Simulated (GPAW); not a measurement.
# Co (slab): what the fields show

Input file:

```
import numpy as np
from ase import Atoms
from ase.calculators.mixing import SumCalculator
from ase.dft.bandgap import bandgap
from ase.io import write
from ase.units import Bohr
from dftd4.ase import DFTD4
from gpaw import GPAW

atoms = Atoms(['Co', 'Co', 'Co', 'Co', 'Co'],
              cell=[[2.4873648738, 0, 0.0],
                    [-1.2436824369, 2.1541211692, 0.0],
                    [0.0, 0.0, 23.1265790068]],
              scaled_positions=[[0.66666667, 0.33333334, 0.3243021805],
                                [0.33333333, 0.66666666, 0.4086859779],
                                [0.66666667, 0.33333334, 0.5],
                                [0.33333333, 0.66666666, 0.5843837973],
                                [0.66666667, 0.33333334, 0.6756978195]],
              pbc=True)
atoms.set_initial_magnetic_moments([2.0, 2.0, 2.0, 2.0, 2.0])
atoms.pbc = (True, True, False)

calc = GPAW(mode='lcao',
            h=0.16,
            basis='dzp',
            xc='revPBE',
            kpts={'size': (12, 12, 1), 'gamma': True},
            occupations={'name': 'fermi-dirac', 'width': 0.05},
            convergence={'density': 1e-05, 'energy': 1e-05},
            maxiter=150,
            poissonsolver={'dipolelayer': 'xy'},
            txt='gpaw.txt')
atoms.calc = SumCalculator([calc, DFTD4(method='revpbe')])
energy = atoms.get_potential_energy()
forces = atoms.get_forces()
calc.write('gs.gpw')
write('result.traj', atoms)
print(f'Energy: {energy:.6f} eV')
print('Forces (eV/A):')
print(forces.round(4))
print('Moments:', calc.get_magnetic_moments().round(3))
print('Fermi level:', round(calc.get_fermi_level(), 4), 'eV')
print(f'Gap: {bandgap(calc)[0]:.4f} eV, direct: {bandgap(calc, direct=True)[0]:.4f} eV')

v = calc.get_electrostatic_potential().mean(axis=(0, 1))
z = np.arange(len(v)) * atoms.cell[2, 2] / len(v)
ef = calc.get_fermi_level()
np.savetxt('planar.dat', np.c_[z, v], fmt='%.4f')
below, above = np.interp([1.5, atoms.cell[2, 2] - 1.5], z, v) - ef
print(f'Work functions: bottom {below:.4f} eV, top {above:.4f} eV')
print('Dipole moment:', *calc.get_dipole_moment().round(5), 'e A')

# fields on the real-space grid
write('density.cube', atoms, data=calc.get_pseudo_density() * Bohr**3)
write('potential.cube', atoms, data=calc.get_electrostatic_potential())
write('spin.cube', atoms, data=(calc.get_pseudo_density(spin=0) - calc.get_pseudo_density(spin=1)) * Bohr**3)
```

Command:

```sh
OMP_NUM_THREADS=1 python run.py
```

Not relaxed (largest force 1.0 eV/Å); spin-polarised.

The calculation used Kohn-Sham DFT of a periodic cell, revPBE with D4, GPAW PAW data sets (gpaw-data 1.2.1) in GPAW.

In a PAW calculation such maps are meaningful between the atoms, not at the nuclei.

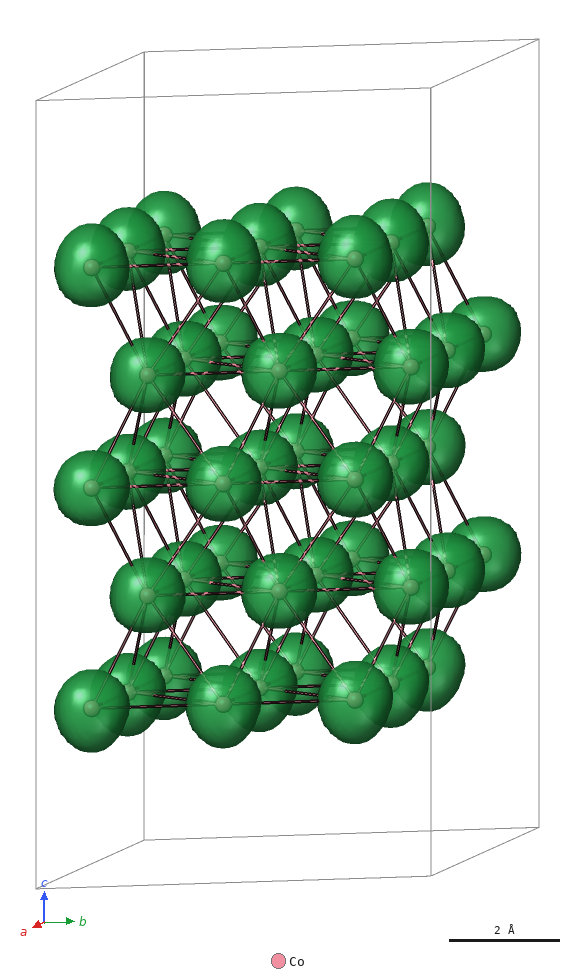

Figure 1. Isosurface of the spin density at +0.2 e/Å³ (green), seen slightly off an axis. Sticks mark near contacts.

> Describe the spin distribution.

The spin density sits on Co: +1.7 μB (×5) in one cell of 5 atoms: parallel moments (a ferromagnetic arrangement) in this solution. The cell of the calculation (5 atoms) carries 8.4 μB of net spin moment.

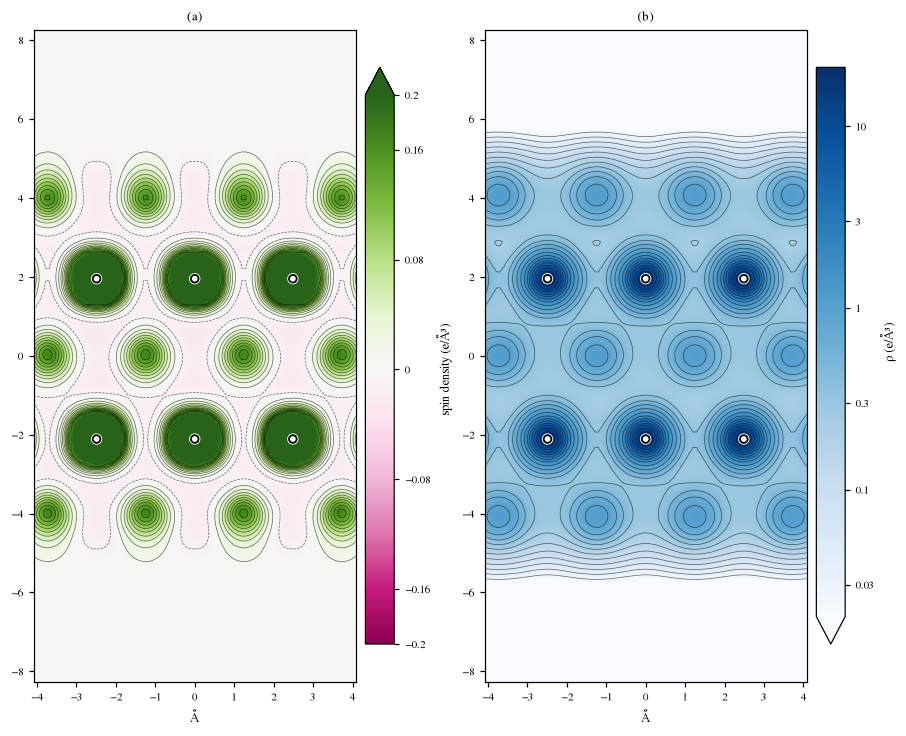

Figure 2. (a) spin density (up minus down); (b) valence pseudo-density on the (100) plane of the calculation cell, a cut from vacuum to vacuum. Circles mark the nuclei in the plane (Co).

> What does the map show?

- The section cuts through Co sites.
- Atoms just off the plane (Co, 0.7 Å away) can leave unmarked features too.
- Co–Co (2.49 Å): ρ at the midpoint is about 0.33 e/Å³.
- The density dies away to nearly zero in the vacuum.

Time and hardware: a run of the revPBE+D4 single point behind this (5 atoms in its input) took 5.6 min (wall time) on one thread of Intel Xeon 6975P-C (Granite Rapids). The host was shared, so the time is rough.
